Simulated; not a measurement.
# TiBe2: magnetic states

Aim, for TiBe2: find which magnetic order is lowest, then compute exchange couplings.

Method: DFT PBE, scalar-relativistic, plane waves, PAW for the base; runs at other levels say so in their headings and inputs.

### Step 1. Starting point

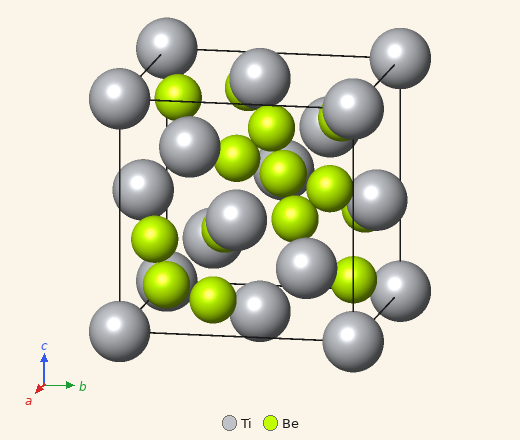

Start, viewed slightly off an axis; titanium light grey, beryllium green. Atoms on the faces are drawn again on the opposite ones. The cell drawn here is the conventional one.

Coordinates:

```cif
data_structure
_symmetry_space_group_name_H-M 'P 1'
_symmetry_Int_Tables_number 1
_cell_length_a 4.5522
_cell_length_b 4.5522
_cell_length_c 4.5522
_cell_angle_alpha 60.000
_cell_angle_beta 60.000
_cell_angle_gamma 60.000
_cell_volume 66.70
loop_
_atom_site_label
_atom_site_type_symbol
_atom_site_fract_x
_atom_site_fract_y
_atom_site_fract_z
_atom_site_occupancy
Ti1 Ti 0.25000 0.25000 0.25000 1
Ti2 Ti 0.00000 0.00000 0.00000 1
Be1 Be 0.62500 0.12500 0.62500 1
Be2 Be 0.62500 0.62500 0.12500 1
Be3 Be 0.12500 0.62500 0.62500 1
Be4 Be 0.62500 0.62500 0.62500 1
```

Source of the structure: the Materials Project (structure only). It is taken as it stands there.

### Step 2. The base input

input.yaml

```yaml
crystal:
  lattice:
    - [0.0, 3.2188595323, 3.2188595323]
    - [3.2188595323, 0.0, 3.2188595323]
    - [3.2188595323, 3.2188595323, 0.0]
  atoms:
    - { symbol: Ti, position: [0.25, 0.25, 0.25], spin: 0.89 }
    - { symbol: Ti, position: [0.0, 0.0, 0.0], spin: 0.89 }
    - { symbol: Be, position: [0.625, 0.125, 0.625] }
    - { symbol: Be, position: [0.625, 0.625, 0.125] }
    - { symbol: Be, position: [0.125, 0.625, 0.625] }
    - { symbol: Be, position: [0.625, 0.625, 0.625] }
basis:
  ecutwfc: 420
kpoints:
  mp_grid: { grid: [10, 10, 10] }
hamiltonian:
  xc: pbe
scf:
  occupations: { method: gaussian, width: 0.1 }
output:
  forces: true
  stress: true
  eigenvalues: true
  populations: true
  write_density: true
  write_potential: true
  elf: true
  volumetric_format: npy
magnetization:
  spin_polarized: true
```

Its results, from an earlier run: -895.2579 eV/atom at zero smearing, pressure -0.54 GPa, largest force 0.000 eV/Å, no gap on the mesh, site moments Ti +0.77 (×2) μB, in 11 SCF cycles and 7.4 s.

### Step 3. Relaxation, start: no spin polarisation

Edit input.yaml of step 2 so:

```diff
@@ -6,4 +6,4 @@
   atoms:
-    - { symbol: Ti, position: [0.25, 0.25, 0.25], spin: 0.89 }
-    - { symbol: Ti, position: [0.0, 0.0, 0.0], spin: 0.89 }
+    - { symbol: Ti, position: [0.25, 0.25, 0.25] }
+    - { symbol: Ti, position: [0.0, 0.0, 0.0] }
     - { symbol: Be, position: [0.625, 0.125, 0.625] }
@@ -20,2 +20,3 @@
   occupations: { method: gaussian, width: 0.1 }
+  lower_state_search: "off"
 output:
@@ -24,3 +25,2 @@
   eigenvalues: true
-  populations: true
   write_density: true
@@ -29,3 +29,6 @@
   volumetric_format: npy
-magnetization:
-  spin_polarized: true
+relax:
+  adjacent_minimum: "off"
+  f_tol: 0.01
+  max_steps: 60
+  cell: { stress_tol: 0.05 }
```

Run with:

```
$ dft run input.yaml --threads 1 --pin off --max-ram 2560MiB --backend cpu --events-out ev --progress --plain --runs-dir out
```

Standard output:

```text
Warning: RAYON_NUM_THREADS=1 ignored (pool sized by the plan → 1); use --threads N
Engine: dft, x86_64-unknown-linux-gnu
Pseudopotentials: kind: paw
Pseudopotential: Ti, paw, valence charge 12, recommended cutoff 420 eV (normal), Ti.paw
Pseudopotential: Be, paw, valence charge 2, recommended cutoff 420 eV (normal), Be.paw
Functional definition: PBE
  parameter kappa = 0.804
  parameter beta = 0.06672455060314922
  exchange = pbe_x(kappa = kappa, mu = beta*pi^2/3)
  correlation = pbe_c(beta = beta)
Crystal: 6 atoms, lattice volume = 66.702 Å³
Basis set: ecut = 420 eV, 1291 PW (Γ), exchange–correlation on 64×64×64 points (8 copies of the dense FFT grid, shifted against one another)
Bands: 22, of which v1, the nominal top of the filled ones, is band 16 counted from 1 (15 counted from 0)
Symmetry: 48 space group operations
Space group: Fd-3m (ITA 227), of the structure as read, at distance tolerance 4.1e-5 Å
k-points: 47 of 1000
Non-local potential: Ti, projectors of the file, l = 0: 3, l = 1: 2, l = 2: 3, l = 3: 1
Non-local potential: Be, projectors of the file, l = 0: 2, l = 1: 2, l = 2: 1
PAW form: soft (Blöchl's): semilocal exchange-correlation on the pseudo side does not see the compensation charge
PAW one-centre angular grid: Ti, 590 points (default); XC on 64 Gauss nodes
PAW one-centre angular grid: Be, 110 points (default); XC on 64 Gauss nodes
Initial density: superposition of atomic densities (neutral atoms: chi_scale 0, normalization atom), corrected by the library's trained network
Initial wavefunctions: pseudopotential atomic-orbital guess
Functional: x = pbe(κ = 0.804, μ = 0.2195149727645171), c = pbe(β = 0.06672455060314922)
SCF iter   1: F=—  HF=-5371.408326 eV  |F-HF|=—  |Δ(HF+E_count)|=         —  Δρ=7.79e-3  dr2=6.79e-2  ethr=1.77e-3  ⟨swp⟩=5.0  Hψ=4557  notcnv=0
preconditioner: auto → Kerker (q_TF=auto, 2.414 Å⁻¹)  [metal: Δε(μ)=0.010 eV  Ē_g=4.289 eV  σ=0.100 eV  W_gap=0.06  n_scr=14 (ndim 8)  ℏωp=18.2 eV  f_vac=0.000  D(μ)=9.58/eV (n_scr^D=168)]
SCF iter   2: F=—  HF=-5371.398698 eV  |F-HF|=—  |Δ(HF+E_count)|=   9.63e-3  Δρ=3.15e-3  dr2=9.30e-3  ethr=2.12e-4  ⟨swp⟩=1.1  Hψ=1413  notcnv=0
SCF iter   3: F=—  HF=-5371.397256 eV  |F-HF|=—  |Δ(HF+E_count)|=   1.44e-3  Δρ=7.87e-4  dr2=3.89e-4  ethr=2.91e-5  ⟨swp⟩=2.0  Hψ=1198  notcnv=0  defer=2
SCF iter   4: F=—  HF=-5371.397203 eV  |F-HF|=—  |Δ(HF+E_count)|=   5.30e-5  Δρ=1.29e-4  dr2=1.32e-5  ethr=1.21e-6  ⟨swp⟩=2.1  Hψ=1296  notcnv=0  defer=3
SCF iter   5: F=—  HF=-5371.397278 eV  |F-HF|=—  |Δ(HF+E_count)|=   7.48e-5  Δρ=1.54e-5  dr2=1.28e-7  ethr=4.13e-8  ⟨swp⟩=2.0  Hψ=1244  notcnv=0  defer=3
SCF iter   6: F=-5371.397278 eV  HF=-5371.397278 eV  |F-HF|=9.73e-10  |Δ(HF+E_count)|=   1.00e-8  Δρ=1.86e-6  dr2=2.61e-9  ethr=3.13e-10  ⟨swp⟩=8.5  Hψ=5431  notcnv=0
SCF 1 converged in 6 iterations: F = -5371.397278 eV  dr2 = 2.61e-9
relax step   1: F+E_penalty+E_count = -5371.39727803 eV  Δ(F+E_penalty+E_count) = +0.000e0 eV  max|allowed force component| = 7.710e-18 eV/Å  Δτ_max = 0.0000 Å  P = -1.064 GPa  Ω = 66.702 Å³  (6 SCF iters, dr2 threshold 1.00e-7 eV, accepted)
Crystal: 6 atoms, lattice volume = 66.033 Å³
Basis set: ecut = 420 eV, 1243 PW (Γ), exchange–correlation on 64×64×64 points (8 copies of the dense FFT grid, shifted against one another)
Initial density: handed on by an earlier stage of this run
Initial wavefunctions: those handed on with the density
iter 1 solved again at ethr=8.73e-6 eV; its pass at ethr=3.10e-3 eV (dr2=2.79e-3 eV) is discarded
SCF iter   1: F=—  HF=-5371.399722 eV  |F-HF|=—  |Δ(HF+E_count)|=         —  Δρ=1.39e-3  dr2=2.97e-3  ethr=8.73e-6  ⟨swp⟩=1.0  Hψ=4825  notcnv=0
preconditioner: auto → Kerker (q_TF=auto, 2.418 Å⁻¹)  [metal: Δε(μ)=0.003 eV  Ē_g=4.396 eV  σ=0.100 eV  W_gap=0.01  n_scr=14 (ndim 8)  ℏωp=18.3 eV  f_vac=0.000  D(μ)=9.23/eV (n_scr^D=136)]
SCF iter   2: F=—  HF=-5371.399280 eV  |F-HF|=—  |Δ(HF+E_count)|=   4.42e-4  Δρ=4.51e-4  dr2=3.66e-4  ethr=8.73e-6  ⟨swp⟩=1.9  Hψ=1197  notcnv=0
SCF iter   3: F=—  HF=-5371.399288 eV  |F-HF|=—  |Δ(HF+E_count)|=   7.95e-6  Δρ=1.07e-4  dr2=7.36e-6  ethr=1.14e-6  ⟨swp⟩=2.0  Hψ=1285  notcnv=0
iter 4 did not close the SCF: its close was put off for the readings that it lacked (scf_convergence_deferred on its scf_iter line)
SCF iter   4: F=-5371.399287 eV  HF=-5371.399287 eV  |F-HF|=2.69e-8  |Δ(HF+E_count)|=   4.16e-7  Δρ=1.42e-5  dr2=9.77e-8  ethr=2.30e-8  ⟨swp⟩=3.0  Hψ=1885  notcnv=0
iter 5 did not close the SCF: its close was put off for the readings that it lacked (scf_convergence_deferred on its scf_iter line)
SCF iter   5: F=-5371.399287 eV  HF=-5371.399287 eV  |F-HF|=1.84e-9  |Δ(HF+E_count)|=   1.92e-8  Δρ=2.47e-6  dr2=4.69e-9  ethr=3.05e-10  ⟨swp⟩=1.1  Hψ=1060  notcnv=0
SCF iter   6: F=-5371.399287 eV  HF=-5371.399287 eV  |F-HF|=1.20e-10  |Δ(HF+E_count)|=  7.51e-10  Δρ=6.11e-7  dr2=1.49e-10  ethr=1.46e-11  ⟨swp⟩=3.6  Hψ=4741  notcnv=0
SCF 2 converged in 6 iterations: F = -5371.399287 eV  dr2 = 1.49e-10
relax step   2: F+E_penalty+E_count = -5371.39928742 eV  Δ(F+E_penalty+E_count) = -2.009e-3 eV  max|allowed force component| = 5.551e-17 eV/Å  Δτ_max = 0.0000 Å  P = +0.174 GPa  Ω = 66.033 Å³  energy of the carried Pulay correction = +1.331e-4 eV  (6 SCF iters, dr2 threshold 6.00e-7 eV, accepted)
Crystal: 6 atoms, lattice volume = 66.126 Å³
iter 1 solved again at ethr=1.72e-7 eV; its pass at ethr=3.10e-3 eV (dr2=5.51e-5 eV) is discarded
SCF iter   1: F=—  HF=-5371.399258 eV  |F-HF|=—  |Δ(HF+E_count)|=         —  Δρ=1.96e-4  dr2=5.96e-5  ethr=1.72e-7  ⟨swp⟩=1.0  Hψ=4550  notcnv=0
preconditioner: auto → Kerker (q_TF=auto, 2.417 Å⁻¹)  [metal: Δε(μ)=0.005 eV  Ē_g=4.375 eV  σ=0.100 eV  W_gap=0.03  n_scr=14 (ndim 8)  ℏωp=18.3 eV  f_vac=0.000  D(μ)=9.31/eV (n_scr^D=136)]
SCF iter   2: F=—  HF=-5371.399320 eV  |F-HF|=—  |Δ(HF+E_count)|=   6.20e-5  Δρ=6.32e-5  dr2=7.21e-6  ethr=1.72e-7  ⟨swp⟩=1.9  Hψ=1198  notcnv=0
SCF iter   3: F=—  HF=-5371.399319 eV  |F-HF|=—  |Δ(HF+E_count)|=   1.16e-6  Δρ=1.50e-5  dr2=1.51e-7  ethr=2.25e-8  ⟨swp⟩=2.0  Hψ=1284  notcnv=0
iter 4 did not close the SCF: its close was put off for the readings that it lacked (scf_convergence_deferred on its scf_iter line)
SCF iter   4: F=-5371.399319 eV  HF=-5371.399319 eV  |F-HF|=5.22e-10  |Δ(HF+E_count)|=   8.80e-9  Δρ=2.06e-6  dr2=1.92e-9  ethr=4.72e-10  ⟨swp⟩=2.9  Hψ=1852  notcnv=0
iter 5 did not close the SCF: its close was put off for the readings that it lacked (scf_convergence_deferred on its scf_iter line)
SCF iter   5: F=-5371.399319 eV  HF=-5371.399319 eV  |F-HF|=5.28e-11  |Δ(HF+E_count)|=  2.84e-10  Δρ=3.52e-7  dr2=1.11e-10  ethr=5.99e-12  ⟨swp⟩=2.1  Hψ=1271  notcnv=0
SCF iter   6: F=-5371.399319 eV  HF=-5371.399319 eV  |F-HF|=9.09e-13  |Δ(HF+E_count)|=  1.91e-11  Δρ=7.66e-8  dr2=2.23e-12  ethr=1.00e-12  ⟨swp⟩=4.0  Hψ=4061  notcnv=0
SCF 3 converged in 6 iterations: F = -5371.399319 eV  dr2 = 2.23e-12
relax step   3: F+E_penalty+E_count = -5371.39931881 eV  Δ(F+E_penalty+E_count) = -3.140e-5 eV  max|allowed force component| = 7.864e-17 eV/Å  Δτ_max = 0.0000 Å  P = -0.002 GPa  Ω = 66.126 Å³  energy of the carried Pulay correction = +1.145e-4 eV  (6 SCF iters, accepted)
Initial wavefunctions: pseudopotential atomic-orbital guess (no wavefunctions were taken with the density)
iter 1 solved again at ethr=7.71e-8 eV; its pass at ethr=3.10e-3 eV (dr2=2.47e-5 eV) is discarded
SCF iter   1: F=—  HF=-5371.399133 eV  |F-HF|=—  |Δ(HF+E_count)|=         —  Δρ=8.56e-6  dr2=8.96e-9  ethr=7.71e-8  ⟨swp⟩=2.4  Hψ=6783  notcnv=0
preconditioner: auto → Kerker (q_TF=auto, 2.417 Å⁻¹)  [metal: Δε(μ)=0.004 eV  Ē_g=4.377 eV  σ=0.100 eV  W_gap=0.03  n_scr=14 (ndim 8)  ℏωp=18.3 eV  f_vac=0.000  D(μ)=9.30/eV (n_scr^D=136)]
SCF iter   2: F=—  HF=-5371.399203 eV  |F-HF|=—  |Δ(HF+E_count)|=   7.01e-5  Δρ=4.56e-6  dr2=3.37e-9  ethr=2.80e-11  ⟨swp⟩=2.0  Hψ=1795  notcnv=0
SCF iter   3: F=—  HF=-5371.399203 eV  |F-HF|=—  |Δ(HF+E_count)|=   4.05e-9  Δρ=1.86e-6  dr2=6.01e-10  ethr=1.05e-11  ⟨swp⟩=1.9  Hψ=1305  notcnv=0
iter 4 did not close the SCF: its close was put off for the readings that it lacked (scf_convergence_deferred on its scf_iter line)
SCF iter   4: F=-5371.399203 eV  HF=-5371.399203 eV  |F-HF|=1.82e-12  |Δ(HF+E_count)|=  8.24e-10  Δρ=1.22e-7  dr2=3.25e-12  ethr=1.88e-12  ⟨swp⟩=2.3  Hψ=1501  notcnv=0
iter 5 did not close the SCF: its close was put off for the readings that it lacked (scf_convergence_deferred on its scf_iter line)
SCF iter   5: F=-5371.399203 eV  HF=-5371.399203 eV  |F-HF|=0.00e0  |Δ(HF+E_count)|=  4.55e-12  Δρ=2.47e-8  dr2=5.43e-13  ethr=1.00e-12  ⟨swp⟩=1.0  Hψ=1034  notcnv=0
iter 6 did not close the SCF: its close was put off for the readings that it lacked (scf_convergence_deferred on its scf_iter line)
SCF iter   6: F=-5371.399203 eV  HF=-5371.399203 eV  |F-HF|=1.82e-12  |Δ(HF+E_count)|=  9.09e-13  Δρ=2.11e-9  dr2=2.89e-15  ethr=1.00e-12  ⟨swp⟩=1.0  Hψ=1034  notcnv=0
iter 7 did not close the SCF: its close was put off for the readings that it lacked (scf_convergence_deferred on its scf_iter line)
SCF iter   7: F=-5371.399203 eV  HF=-5371.399203 eV  |F-HF|=1.82e-12  |Δ(HF+E_count)|=  1.82e-12  Δρ=3.40e-10  dr2=8.20e-17  ethr=1.00e-12  ⟨swp⟩=1.0  Hψ=1034  notcnv=0
SCF iter   8: F=-5371.399203 eV  HF=-5371.399203 eV  |F-HF|=9.09e-13  |Δ(HF+E_count)|=  9.09e-13  Δρ=9.07e-11  dr2=8.56e-18  ethr=1.00e-12  ⟨swp⟩=1.3  Hψ=2270  notcnv=0
SCF 4 converged in 8 iterations: F = -5371.399203 eV  dr2 = 8.56e-18
relax step   4: F+E_penalty+E_count = -5371.39920338 eV  Δ(F+E_penalty+E_count) = +1.154e-4 eV  max|allowed force component| = 7.324e-17 eV/Å  Δτ_max = 0.0000 Å  P = -0.002 GPa  Ω = 66.126 Å³  stress off target by 1.87e-3 GPa  SCF on the basis re-selected at this cell (its energy is not comparable with the rows above)  (8 SCF iters)
basis re-selected at this cell: Δ(F+E_penalty+E_count) = +1.154e-4 eV, ΔP = -0.000 GPa vs the last step (what re-selecting the basis moved, of the pressure what is left beyond the Pulay correction that the steps carried, after the strain that the cell walked since its last selection, with what the two solves' SCF thresholds leave and, on support functions, any second-order correction that the steps lacked; it is no measure of the basis error at this ecutwfc). This SCF's stress stands 1.87e-3 GPa from its target on what of the cell is left free (relax.cell.stress_tol is 5.00e-2 GPa) and its largest allowed force component is 7.32e-17 eV/Å (relax.f_tol is 1.00e-2 eV/Å): within both
SCF converged after 8 iterations
Free energy (F): -5371.399203 eV
Harris-Foulkes:  -5371.399203 eV  (|F-HF|=9.09e-13)
Internal energy: -5371.352687 eV  (E = F + TS)
E sigma→0 (E₀):  -5371.375945 eV
Entropy (-TS):   -0.046516 eV (-7.753 meV/atom)
Fermi energy:    10.110516 eV
--- Per-component energies (eV) ---
  E_band       = -333.451058
  E_kinetic    = 626.519810
  E_local      = -2103.525678  (includes V_loc(G=0)·N_el)
  E_nonlocal   = 33.886936
  E_hartree    = 891.860751
  E_xc         = -273.839745
  E_vxc        = -326.875002  (∫ρ·V_xc dr)
  E_paw        = -2333.393879  (= ΣΔE_a)
  E_vpaw       = -347.178861  (= ΣTr[D̂ρ^β])
  E_aug_tail   = 0.000235  (compensation charges beyond the density's cutoff)
  E_ewald      = -2212.861118
  E_smearing   = -0.046516  (= −TS)
  E_closure    = -0.000000  (closes the sum)
  Σ components = -5371.399203   (vs F -5371.399203, Δ=0.00e0)
--- Forces (eV/Å), atoms counted from 1 ---
  atom   1  Ti     0.00000000     0.00000000     0.00000000
  atom   2  Ti    -0.00000000    -0.00000000    -0.00000000
  atom   3  Be     0.00000000    -0.00000000     0.00000000
  atom   4  Be     0.00000000     0.00000000     0.00000000
  atom   5  Be     0.00000000    -0.00000000    -0.00000000
  atom   6  Be     0.00000000    -0.00000000    -0.00000000
  max |Σ_I F_I| component: 9.25e-18 eV/Å
--- Stress (GPa, compression-positive) ---
       -0.001868      -0.000000      -0.000000
       -0.000000      -0.001868      -0.000000
       -0.000000      -0.000000      -0.001868
  P = ⅓ Tr σ = -0.0019 GPa (-0.019 kbar)
--- Band table (eV; the first three rows and the last of 47) ---
  k-point 0: bands = ["-46.2659", "-46.1288", "-22.6136", "-22.6136", "-22.6136", "-22.3471", "-22.3471", "-22.3471", "1.8832", "7.8197", "8.3352", "8.3352", "8.3451", "8.3451", "8.3451", "9.5258", "9.5258", "9.5258", "13.1252", "13.1252", "15.3578", "15.3578"]
  k-point 1: bands = ["-46.2634", "-46.1314", "-22.6172", "-22.6172", "-22.6140", "-22.3475", "-22.3436", "-22.3436", "1.9824", "7.5346", "8.1607", "8.2727", "8.2727", "8.4097", "8.4097", "9.6041", "9.6041", "9.8466", "13.1024", "13.1024", "14.6882", "15.1837"]
  k-point 2: bands = ["-46.2564", "-46.1384", "-22.6261", "-22.6261", "-22.6149", "-22.3487", "-22.3349", "-22.3349", "2.2747", "6.8024", "7.9679", "8.1329", "8.1329", "8.6013", "8.6013", "9.7728", "9.7728", "10.3779", "13.0264", "13.0264", "13.7224", "14.6553"]
  k-point 46: bands = ["-46.1975", "-46.1975", "-22.6813", "-22.6813", "-22.4837", "-22.4837", "-22.2828", "-22.2828", "4.7223", "4.7223", "6.4942", "6.4942", "9.1792", "9.1792", "10.1282", "10.1282", "10.7120", "10.7120", "11.7561", "11.7561", "12.3302", "12.3302"]
--- Relaxed structure (3 steps of the walk, 3 accepted, 1 SCFs on fresh bases) ---
  F+E_penalty+E_count = -5371.39920338 eV   max|allowed force component| = 7.324e-17 eV/Å   (the final SCF, on the basis selected at the relaxed cell)
  cell:  # Å, volume = 66.1263 Å³
    - [-6.687675793175461e-34, 3.209578576725644, 3.209578576725644]
    - [3.209578576725644, -7.1335208460538254e-34, 3.209578576725644]
    - [3.209578576725644, 3.209578576725644, -6.369215041119485e-36]
  atoms:
    - { symbol: Ti, position: [0.25, 0.25, 0.25] }
    - { symbol: Ti, position: [4.593274908492622e-36, 1.3536364924674356e-36, -1.1325749933378625e-35] }
    - { symbol: Be, position: [0.625, 0.125, 0.625] }
    - { symbol: Be, position: [0.625, 0.625, 0.125] }
    - { symbol: Be, position: [0.125, 0.625, 0.625] }
    - { symbol: Be, position: [0.625, 0.625, 0.625] }
```

Wall time 8.9 s (1 thread of Intel Xeon 6975P-C (Granite Rapids), shared host); peak memory 0.45 GiB.

Relaxation path:

```csv
step,energy from step 1 (eV/cell),largest force component (eV/Å),pressure (GPa),volume (Å³)
1,0.0000,0.0000,-1.06,66.70
2,-0.0020,0.0000,0.17,66.03
3,-0.0020,0.0000,0.00,66.13
4,-0.0019,0.0000,0.00,66.13
```

Step 1 is the start. Step 4 repeats the geometry before it on a plane-wave basis chosen anew for that cell, so its energy need not be comparable with the rows above.

Lengths and angles in the start's conventional setting:

|  | before | after | change |
| --- | --- | --- | --- |
| a (Å) | 6.438 | 6.419 | -0.3 % |
| b (Å) | 6.438 | 6.419 | -0.3 % |
| c (Å) | 6.438 | 6.419 | -0.3 % |
| volume (Å³/atom) | 11.12 | 11.02 | -0.9 % |
| shortest distance (Å) | 2.276 | 2.270 | -0.3 % |
| space group (0.01 Å) | Fd-3m | Fd-3m | same |

The run keeps the 48 symmetry operations of the start, so it could not have lowered the symmetry.

Axes a, b and c in the maps are those of this run's conventional cell (a, b, c = 6.419, 6.419, 6.419 Å).

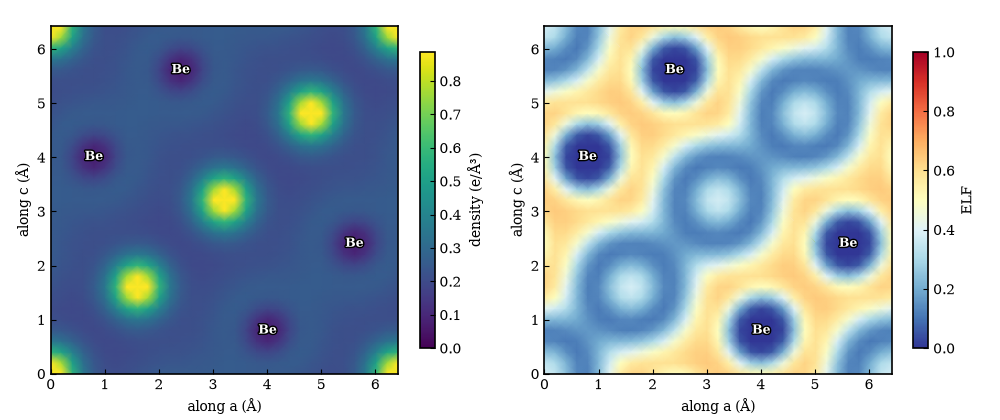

Density (left) and ELF (right) in a lattice plane of the grid's cell (edges 6.42 and 6.42 Å, at 0.125 of the third edge), which holds Be. Only atoms in the plane are labelled; the density scale stops at 0.89 e/Å³. Both are smooth fields of the valence electrons: close to the nuclei they are not physical.

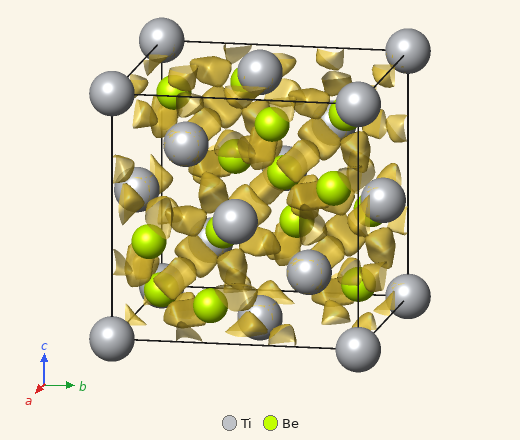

Surface of ELF = 0.65, drawn in one cell.

Maxima of ELF outside the ion cores: 0.71 between the atoms, 1.2 Å from Be.

Result: -895.2293 eV/atom at zero smearing, volume 11.02 Å³/atom and no gap on the mesh.

(Part 1 of 4 ends here.)
